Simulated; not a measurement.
**Se_Cd in CdSe (P6_3mc): charge-transition levels and formation energies**

Charge states of Se_Cd in CdSe (P6_3mc), set against the band edges. Model: a cell of 72 host atoms with 1 Cd taken out and 1 Se put in.

Method: place-levels on r2SCAN runs: charge-transition levels and formation energies with image-charge correction and potential alignment at the atomic sites; PAW set soft_1.

### 1. The starting structure

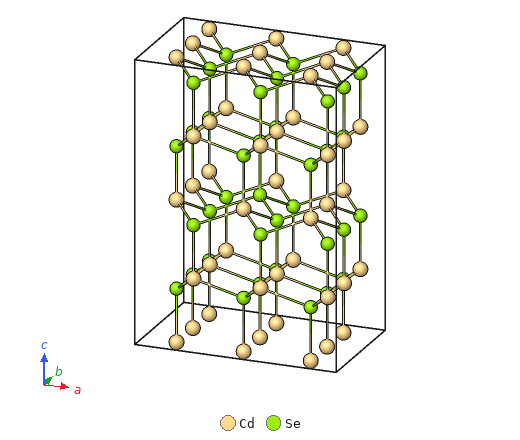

Start, viewed slightly off an axis; cadmium orange, selenium green. Some periodic images of atoms are drawn too.

The cell holds 72 atoms: 35 Cd and 37 Se. Its edges and angles: a = 13.023 Å, b = 13.023 Å, c = 14.159 Å, α = 90.0°, β = 90.0°, γ = 120.0°. It derives from CdSe (space group P6_3mc). Nearest the centre at fractional (0.444, 0.556, 0.500): Se37 at 0.00 Å, Se12 at 2.66 Å, Se44 at 2.66 Å, Se36 at 2.66 Å, Se39 at 2.66 Å, Cd14 at 4.34 Å, Cd46 at 4.34 Å, Cd10 at 4.34 Å.

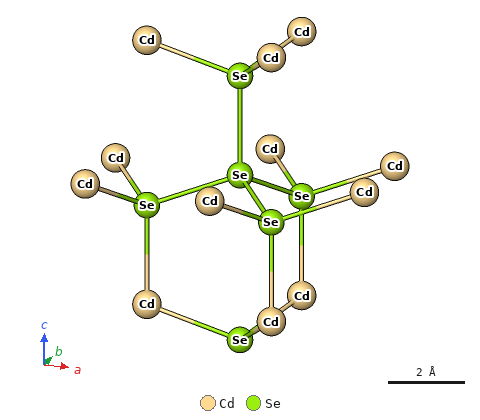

The atoms within 5 Å of the centre.

Coordinates:

```xyz
72
Lattice="13.0227 0.0000 0.0000 -6.5113 11.2780 0.0000 0.0000 0.0000 14.1593" Properties=species:S:1:pos:R:3 pbc="T T T"
Cd    0.0000    2.5062    0.0004
Cd    2.1704    1.2531    3.5402
Se    0.0000    2.5062    2.6615
Se    2.1704    1.2531    6.2014
Cd    0.0000    2.5062    7.0801
Cd    2.1704    1.2531   10.6199
Se    0.0000    2.5062    9.7412
Se    2.1704    1.2531   13.2810
Cd   -2.1704    6.2655    0.0004
Cd    0.0000    5.0124    3.5402
Se   -2.1704    6.2655    2.6615
Se    0.0000    5.0124    6.2014
Cd   -2.1704    6.2655    7.0801
Cd    0.0000    5.0124   10.6199
Se   -2.1704    6.2655    9.7412
Se    0.0000    5.0124   13.2810
Cd   -4.3409   10.0249    0.0004
Cd   -2.1704    8.7718    3.5402
Se   -4.3409   10.0249    2.6615
Se   -2.1704    8.7718    6.2014
Cd   -4.3409   10.0249    7.0801
Cd   -2.1704    8.7718   10.6199
Se   -4.3409   10.0249    9.7412
Se   -2.1704    8.7718   13.2810
Cd    4.3409    2.5062    0.0004
Cd    6.5113    1.2531    3.5402
Se    4.3409    2.5062    2.6615
Se    6.5113    1.2531    6.2014
Cd    4.3409    2.5062    7.0801
Cd    6.5113    1.2531   10.6199
Se    4.3409    2.5062    9.7412
Se    6.5113    1.2531   13.2810
Cd    2.1704    6.2655    0.0004
Cd    4.3409    5.0124    3.5402
Se    2.1704    6.2655    2.6615
Se    4.3409    5.0124    6.2014
Se    2.1704    6.2655    7.0801
Cd    4.3409    5.0124   10.6199
Se    2.1704    6.2655    9.7412
Se    4.3409    5.0124   13.2810
Cd    0.0000   10.0249    0.0004
Cd    2.1704    8.7718    3.5402
Se    0.0000   10.0249    2.6615
Se    2.1704    8.7718    6.2014
Cd    0.0000   10.0249    7.0801
Cd    2.1704    8.7718   10.6199
Se    0.0000   10.0249    9.7412
Se    2.1704    8.7718   13.2810
Cd    8.6818    2.5062    0.0004
Cd   10.8522    1.2531    3.5402
Se    8.6818    2.5062    2.6615
Se   10.8522    1.2531    6.2014
Cd    8.6818    2.5062    7.0801
Cd   10.8522    1.2531   10.6199
Se    8.6818    2.5062    9.7412
Se   10.8522    1.2531   13.2810
Cd    6.5113    6.2655    0.0004
Cd    8.6818    5.0124    3.5402
Se    6.5113    6.2655    2.6615
Se    8.6818    5.0124    6.2014
Cd    6.5113    6.2655    7.0801
Cd    8.6818    5.0124   10.6199
Se    6.5113    6.2655    9.7412
Se    8.6818    5.0124   13.2810
Cd    4.3409   10.0249    0.0004
Cd    6.5113    8.7718    3.5402
Se    4.3409   10.0249    2.6615
Se    6.5113    8.7718    6.2014
Cd    4.3409   10.0249    7.0801
Cd    6.5113    8.7718   10.6199
Se    4.3409   10.0249    9.7412
Se    6.5113    8.7718   13.2810
```

Known beforehand: the electronic dielectric constant, (8.02, 8.02, 8.09), and the static one, (11.43, 11.43, 12.09), computed on the host (DFPT, PBEsol, on the r2SCAN cell), and a cell off the functional's own equilibrium shifts the ionic part.

The cell's shortest repeat is 13.0 Å.

### 2. The runs of each charge state

Levels follow from differences of total energies between charge states, each relaxed by itself.

Each atom starts 0.05 Å or so off its site in a random direction: a symmetric start keeps its symmetry, and would miss off-centre moves and Jahn–Teller distortions. Forces are taken at one point at (¼, ¼, ¼). The cell holds 2 electrons more than the neutral one, with a uniform background that keeps it neutral on the whole.

The sampling was tested on the host first: at the k-points planned (1x1x1 shifted 0.25 0.25 0.25) its energy lies -0.014 eV an atom from the dense-mesh value, under the bound of 0.02 eV set for this test; that bounds the host's error, not the defect's.

One state's input; the others differ in charge, spin, start and seed, and in occupations where the table says so.

qm2.relax/input.yaml reads:

```yaml
crystal:
  lattice:
    - [4.34089839, 0.0, 0.0]
    - [-2.17044919, 3.75932828, 0.0]
    - [0.0, 0.0, 7.07966347]
  atoms:
    - { symbol: Cd, position: [0.33333333, 0.66666667, 5.722e-05] }
    - { symbol: Cd, position: [0.66666667, 0.33333333, 0.50005722] }
    - { symbol: Se, position: [0.33333333, 0.66666667, 0.37594278] }
    - { symbol: Se, position: [0.66666667, 0.33333333, 0.87594278] }
  supercell: [3, 3, 2]
  defects: [{ substitution: { at: 36, symbol: Se } }]
total_charge: -2
basis:
  ecutwfc: 500
  xc_grid: 2
hamiltonian:
  xc: r2scan
  pseudopotentials: { kind: paw, paw: { folder: soft_1 } }
kpoints:
  mp_grid: { grid: [1, 1, 1], shift: [0.25, 0.25, 0.25] }
scf:
  occupations: { method: fixed }
  max_iter: 100
output:
  forces: true
  charged_corrections:
    epsilon: [8.02, 8.02, 8.09]
    static_epsilon: [11.43, 11.43, 12.09]
relax:
  f_tol: 0.02
  max_steps: 80
  random_displacement: { amplitude: 0.05, seed: 1964 }
checkpoint:
  write: "../qm2.relax.run"
  compress: false
  write_wavefunctions: true
  write_every: 100000
```

Launch:

```console
> dft run input.yaml --threads 32 --pin off --max-ram 56524MiB --backend cuda --events-out ev --progress --plain --runs-dir out --max-vram 78GiB
```

Defect states can disperse in a cell of this size, so the energy is taken again at a 2×2×2 shifted mesh, on the relaxed structure.

The run of this state that the levels use, under r2SCAN:

qm2.point/input.yaml reads:

```yaml
crystal:
  checkpoint: "../qm2.relax.run"
  host: checkpoint
total_charge: -2
basis:
  ecutwfc: 500
  xc_grid: 2
hamiltonian:
  xc: r2scan
  pseudopotentials: { kind: paw, paw: { folder: soft_1 } }
kpoints:
  mp_grid: { grid: [2, 2, 2], shift: [0.5, 0.5, 0.5] }
scf:
  occupations: { method: fermi_dirac, width: 0.01 }
  max_iter: 100
output:
  forces: true
  eigenvalues: true
  charged_corrections:
    epsilon: [8.02, 8.02, 8.09]
    static_epsilon: [11.43, 11.43, 12.09]
    defect_position: [0.444444, 0.555556, 0.500029]
  eigenstates: { localisation: true }
  populations: true
  band_densities: [{ bands: [v1, v1] }, { bands: [c1, c1] }]
  write_density: true
  write_potential: true
  volumetric_format: npy
checkpoint:
  read: "../qm2.relax.run"
  write: "../qm2.point.run"
  compress: false
  write_wavefunctions: false
  write_every: 100000
```

Relaxations under r2SCAN at one point at (¼, ¼, ¼); times on 1 × NVIDIA GB200 with 32 threads of Arm Neoverse V2, shared host:

| charge | moment (μB) | occupations | outcome | steps | largest displacement against the far atoms (Å) | time |
| --- | --- | --- | --- | --- | --- | --- |
| −2 | 0 | fixed | converged | 18 | 1.88 | 27 s |
| −1 | 1 | fixed | converged | 28 | 1.24 | 76 s |
| 0 | 0 | fixed | converged | 8 | 0.93 | 16 s |
| +1 | 1 | fixed | converged | 15 | 0.48 | 51 s |
| +2 | 0 | fixed | converged | 8 | 0.16 | 17 s |

Single points under r2SCAN at a 2×2×2 shifted mesh; times on 1 × NVIDIA GB200 with 32 threads of Arm Neoverse V2, shared host:

| charge | moment (μB) | occupations | outcome | time |
| --- | --- | --- | --- | --- |
| −2 | 0 | fermi-dirac | converged | 12 s |
| −1 | 1 | fermi-dirac | converged | 26 s |
| 0 | 0 | fermi-dirac | converged | 12 s |
| +1 | 1 | fermi-dirac | converged | 27 s |
| +2 | 0 | fermi-dirac | converged | 13 s |

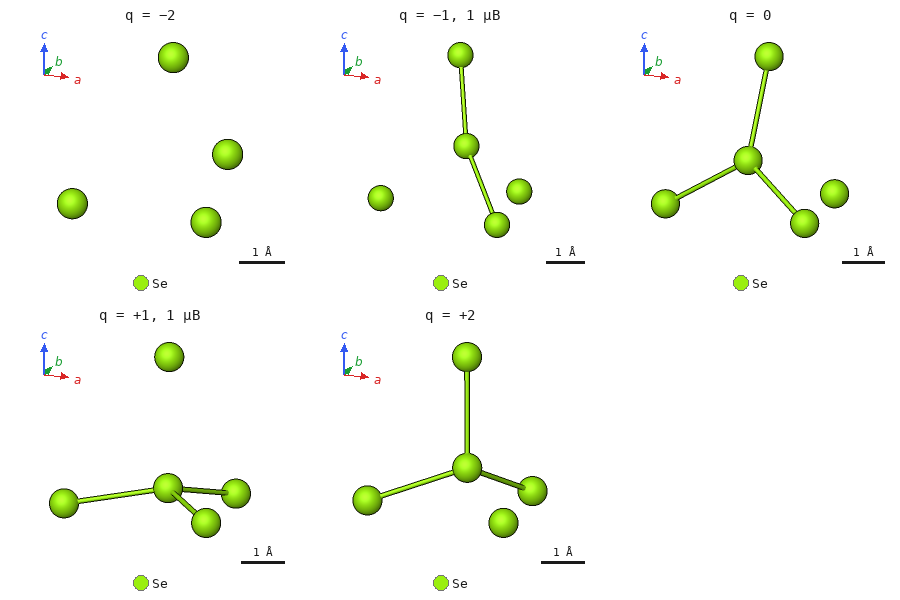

The structures near the centre after relaxation with r2SCAN, by charge. Bonds to atoms that aren't drawn are left out.

Distances (Å) from Se37 to the nearest atoms after relaxation with r2SCAN:

| charge | moment (μB) | 1. | 2. | 3. | 4. | 5. | 6. |
| --- | --- | --- | --- | --- | --- | --- | --- |
| −2 | 0 | Se 2.48 | Cd 2.70 | Cd 2.86 | Se 3.06 | Cd 3.36 | Se 3.67 |
| −1 | 1 | Se 2.52 | Se 2.65 | Se 3.15 | Cd 3.21 | Se 3.49 | Cd 3.58 |
| 0 | 0 | Se 2.56 | Se 2.59 | Se 2.61 | Se 3.48 | Cd 3.70 | Cd 3.71 |
| +1 | 1 | Se 2.52 | Se 2.52 | Se 2.71 | Se 3.12 | Se 3.94 | Cd 4.02 |
| +2 | 0 | Se 2.53 | Se 2.53 | Se 2.62 | Se 2.72 | Cd 4.38 | Cd 4.39 |

### 3. place-levels, r2SCAN

A charged cell interacts with its images and the background, and its potential has another zero than the host's. place-levels removes the first by a point-charge model, screened by the static dielectric constant since the ions have relaxed around the charge, and the second by comparing potentials at atoms far from the defect.

The host is a run of the defect-free crystal in the same cutoffs, grids and k-points, so that basis and sampling errors cancel in part in the differences. The host is run in a cell of 4 atoms on a matching mesh. Its band edges are searched through the zone by a band path, so the gap is smaller than, or equal to, that on the mesh. Chemical potentials are energies per atom of Cd (hcp) and Se (trigonal (grey) selenium), run with the same functional and cutoff.

levels.point.yaml reads:

```yaml
host:
  run: host.point.run
states: [qm2.point.run, qm1_M1.point.run, q0.point.run, qp1_M1.point.run, qp2.point.run]
geometry_from:
  qm2.point.run: qm2.relax.run
  qm1_M1.point.run: qm1_M1.relax.run
  q0.point.run: q0.relax.run
  qp1_M1.point.run: qp1_M1.relax.run
  qp2.point.run: qp2.relax.run
  host.point.run: host.relax.run
chemical_potentials:
  Cd:
    energy: -8268.253598
    dataset: "<sha256 of the dataset>"
  Se:
    energy: -5478.140172
    dataset: "<sha256 of the dataset>"
epsilon: [8.02, 8.02, 8.09]
static_epsilon: [11.43, 11.43, 12.09]
vertical:
  - { from: qm2.point.run, to: qm2.point_neutral.run }
  - { from: qm1_M1.point.run, to: qm1_M1.point_neutral.run }
  - { from: qp1_M1.point.run, to: qp1_M1.point_neutral.run }
  - { from: qp2.point.run, to: qp2.point_neutral.run }
```

Launch:

```console
> dft place-levels levels.point.yaml -- --threads 32 --pin off --max-ram 56524MiB --backend cuda --max-vram 78GiB
```

Numbers of over 12 decimals in the logs are rounded to 6 here.

The log of the run:

```text
[... repeated set-up lines and file paths are left out, and long positions are rounded to six places ...]
(+2/+1) 0.015 eV beneath the valence edge, in the valence band
(+1/0) 0.217 eV above the valence edge, 0.881 eV under the conduction edge
(0/-1) 1.398 eV above the valence edge, in the conduction band; not on the lower envelope
(-1/-2) 1.339 eV above the valence edge, in the conduction band; not on the lower envelope
(0/-2) 1.368 eV above the valence edge, in the conduction band: charges between them are lowest nowhere
formation energy of charge +2: +2.828 eV with the Fermi level at the valence edge
formation energy of charge +1: +2.813 eV with the Fermi level at the valence edge
formation energy of charge 0: +3.030 eV with the Fermi level at the valence edge
formation energy of charge -1: +4.427 eV with the Fermi level at the valence edge
formation energy of charge -2: +5.767 eV with the Fermi level at the valence edge
vertical -2 to 0: no energy, since no alignment is typed
  the change from vertical[0].from (qm2.point.run) to vertical[0].to (qm2.point_neutral.run): by its potential at epsilon [8.02, 8.02, 8.09] it stands at 0.544 0.796 0.452, with an rms radius of about 3.5 Å (1.7 2.4 2.0 Å across the planes of the cell's [...]
vertical -1 to 0: no energy, since no alignment is typed
  the change from vertical[1].from (qm1_M1.point.run) to vertical[1].to (qm1_M1.point_neutral.run): by its potential at epsilon [8.02, 8.02, 8.09] it stands at 0.427 0.484 0.504, with an rms radius of about 2.2 Å (1.4 0.0 1.7 Å across the planes of the cell's [...]
vertical +1 to 0: no energy, since no alignment is typed
  the change from vertical[2].from (qp1_M1.point.run) to vertical[2].to (qp1_M1.point_neutral.run): by its potential at epsilon [8.02, 8.02, 8.09] it stands at 0.457 0.543 0.549, with an rms radius of about 1.7 Å (0.0 0.0 1.7 Å across the planes of the cell's [...]
vertical +2 to 0: no energy, since no alignment is typed
  the change from vertical[3].from (qp2.point.run) to vertical[3].to (qp2.point_neutral.run): by its potential at epsilon [8.02, 8.02, 8.09] it stands at 0.478 0.522 0.481, with an rms radius of about 2.5 Å (1.4 1.4 1.5 Å across the planes of the cell's [...]
  edges by r2scan, gap 1.097 eV; the host is sampled to repeats of 26.05 Å
  the defect's cells are sampled to repeats of 26.05 Å, like sampling
  charge +2: -492145.1639 eV with its correction of +0.454 eV, at epsilon [11.43, 11.43, 12.09], aligned at sites: -0.0485 eV, mean over 33 atomic sites at or beyond 6.51 Å from the defect at [0.4444, 0.5556, 0.5000], with +0.000000 for the charge's moments [...]
  charge +1: -492138.5499 eV with its correction of +0.086 eV, at epsilon [11.43, 11.43, 12.09], aligned at sites: -0.0520 eV, mean over 33 atomic sites at or beyond 6.51 Å from the defect at [0.4444, 0.5556, 0.5000], with -0.006142 for the charge's moments [...]
  charge 0: +0.013 eV for its dipole among its images, +0.000 omitted
  charge -1: -492123.6776 eV with its correction of +0.198 eV, at epsilon [11.43, 11.43, 12.09], aligned at sites: -0.0598 eV, mean over 33 atomic sites at or beyond 6.51 Å from the defect at [0.4444, 0.5556, 0.5000], with +0.001424 for the charge's moments [...]
  charge -2: -492115.7097 eV with its correction of +0.640 eV, at epsilon [11.43, 11.43, 12.09], aligned at sites: -0.0445 eV, mean over 33 atomic sites at or beyond 6.51 Å from the defect at [0.4444, 0.5556, 0.5000], with +0.000000 for the charge's moments [...]
  of states[4] (qp2.point.run): it parts from the run that its charge is read beside by 2 carriers, of which the mean alone is read, by its potential at epsilon [8.02, 8.02, 8.09], taken for that of held ions (one typed too small widens it): that is narrow, [...]
  of states[3] (qp1_M1.point.run): stability_check_not_made
  of states[2] (q0.point.run): its displacements don't fall off away from the defect: farther atoms stand 0.028 Å off the host's places. If it and the host are
```

Run time: 0.57 s. Hardware: 32 threads of Arm Neoverse V2, shared host.

Under r2SCAN the gap is 1.10 eV, (+2/+1) -0.01 (outside the gap), (+1/0) 0.22, (0/−1) 1.40 (outside the gap), (−1/−2) 1.34 (outside the gap) eV.

Levels between the charges placed, in eV above the valence top:

|  | gap (eV) | (+2/+1) | (+1/0) | (0/−1) | (−1/−2) |
| --- | --- | --- | --- | --- | --- |
| r2SCAN | 1.10 | -0.01 | 0.22 | 1.40 | 1.34 |

Corrections by state:

| charge | moment (μB) | image terms and alignment (eV) | band filling (eV) | ε used | over the lowest of its charge, as the program ranks them, band filling apart (eV) |
| --- | --- | --- | --- | --- | --- |
| +2 | 0.0 | 0.454 | - | principal values (11.43, 11.43, 12.09) | 0.000 |
| +1 | 1.0 | 0.086 | - | principal values (11.43, 11.43, 12.09) | 0.000 |
| 0 | 0.0 | 0.013 | - | - | 0.000 |
| −1 | 1.0 | 0.198 | - | principal values (11.43, 11.43, 12.09) | 0.000 |
| −2 | 0.0 | 0.640 | - | principal values (11.43, 11.43, 12.09) | 0.000 |

The charged structures listed were also run neutral, and place-levels reads from each pair, by the potential or the spins, how wide the charge is by which they differ; that can be the carrier of either run.

| charge | rms radius (Å) | spread where it is widest against the cell (Å) | wide from (Å) | reading |
| --- | --- | --- | --- | --- |
| +2 | 2.5 | 1.43 | 1.95 | narrow |
| +1 | 1.7 | 1.73 | 2.45 | narrow |
| −1 | 2.2 | 1.44 | 1.95 | narrow |
| −2 | 3.5 | 2.35 | 1.95 | wide |

The neutral runs of these pairs need not share the spin of the lowest neutral state, and very wide values only mean spread over the cell.

From the program's caveats on the states, each cut to its opening words:

- charge +2: it parts from the run that its charge is read beside by 2 carriers, of which the mean alone is read, by its potential at epsilon [8.02, 8.02, 8.09], taken for [...]
- charge +1 (1 μB), −1 (1 μB): flagged: stability check not made
- charge 0: its displacements don't fall off away from the defect: farther atoms stand 0.028 Å off the host's places
- charge −1 (1 μB): its displacements don't fall off away from the defect: farther atoms stand 0.034 Å off the host's places
- charge −2: it parts from the run at its places by a charge that spreads by about 2.4 Å along one vector (2 Å or more is wide), by its potential at epsilon [8.02, 8.02, [...]
- charge −2: its displacements don't fall off away from the defect: farther atoms stand 0.058 Å off the host's places

The host's formation energy from the elements is -0.759 eV per atom; it sets how far the chemical potentials can move.

Limit set by the element alone; other compounds of these elements are not counted. Chemical potentials from the elements' reference states: Cd 0.00 eV, Se -1.52 eV. Formation energies (Cd-rich), with the Fermi level at the valence top and at the conduction bottom (gap 1.10 eV):

| charge | at valence top (eV) | at conduction bottom (eV) | correction included (eV) |
| --- | --- | --- | --- |
| +2 | 4.35 | 6.54 | 0.45 |
| +1 | 4.33 | 5.43 | 0.09 |
| 0 | 4.55 | 4.55 | 0.01 |
| −1 | 5.95 | 4.85 | 0.20 |
| −2 | 7.29 | 5.09 | 0.64 |

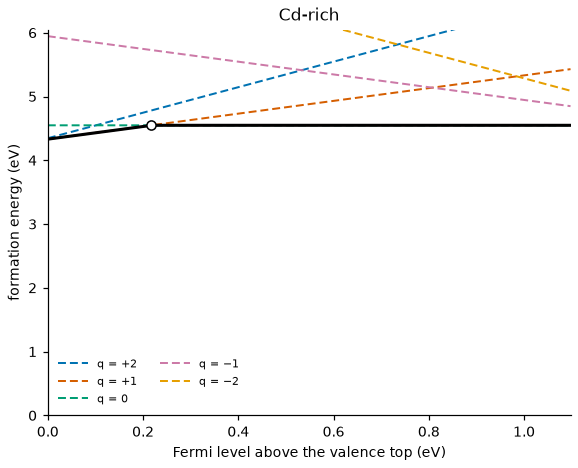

Formation energy against Fermi level; the thick line follows the lowest charge state and circles mark the transition levels.

Limit set by the element alone; other compounds of these elements are not counted. Chemical potentials from the elements' reference states: Se 0.00 eV, Cd -1.52 eV. Formation energy by charge state (Se-rich; gap 1.10 eV):

| charge | at valence top (eV) | at conduction bottom (eV) | correction included (eV) |
| --- | --- | --- | --- |
| +2 | 1.31 | 3.50 | 0.45 |
| +1 | 1.29 | 2.39 | 0.09 |
| 0 | 1.51 | 1.51 | 0.01 |
| −1 | 2.91 | 1.81 | 0.20 |
| −2 | 4.25 | 2.05 | 0.64 |

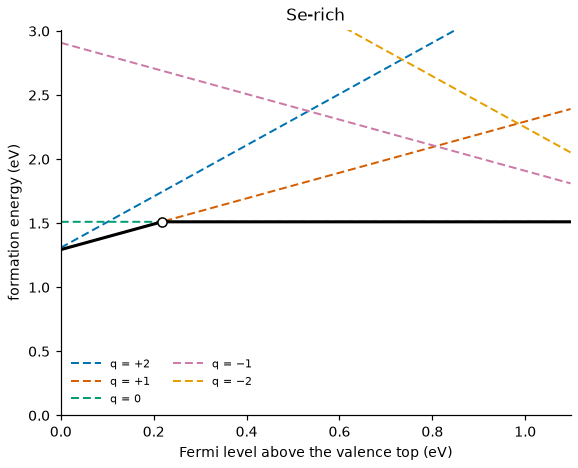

Formation energy against Fermi level; the thick line follows the lowest charge state and circles mark the transition levels.

Charge transition levels, in eV, zero at the valence-band top of the host:

|  | conduction bottom | valence top |
| --- | --- | --- |
| Se_Cd | 1.10 | 0.00 |

|  | level | energy (eV) |
| --- | --- | --- |
| Se_Cd | (+2/+1) | -0.01 |
| Se_Cd | (+1/0) | 0.22 |
| Se_Cd | (0/−2) | 1.37 |

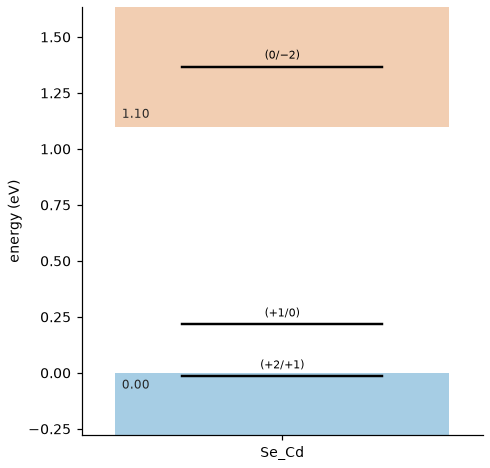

Charge transition levels. Shaded: valence and conduction bands.

(Part 1 of 2 ends here.)

[Logs are printed without paths, hosts, clocks, repeated set-up lines and the standing remarks that a program may print on its own settings, such as how far it seeks lower states.]

[Hosts, paths, dates, database ids (printed as entryN), source tags and the programs' standing remarks are cut or masked in the printed files.]

[Where a table of states has a column of steps, it counts the stored structures, which are thinned; the runs took as many ionic steps or more.]

[A defect's name tells the site on which it was built; relaxed atoms can leave that site.]

[For some hosts the program warned that the k-mesh of the response run may be too coarse for force constants and the static dielectric constant; such warnings are not shown here.]
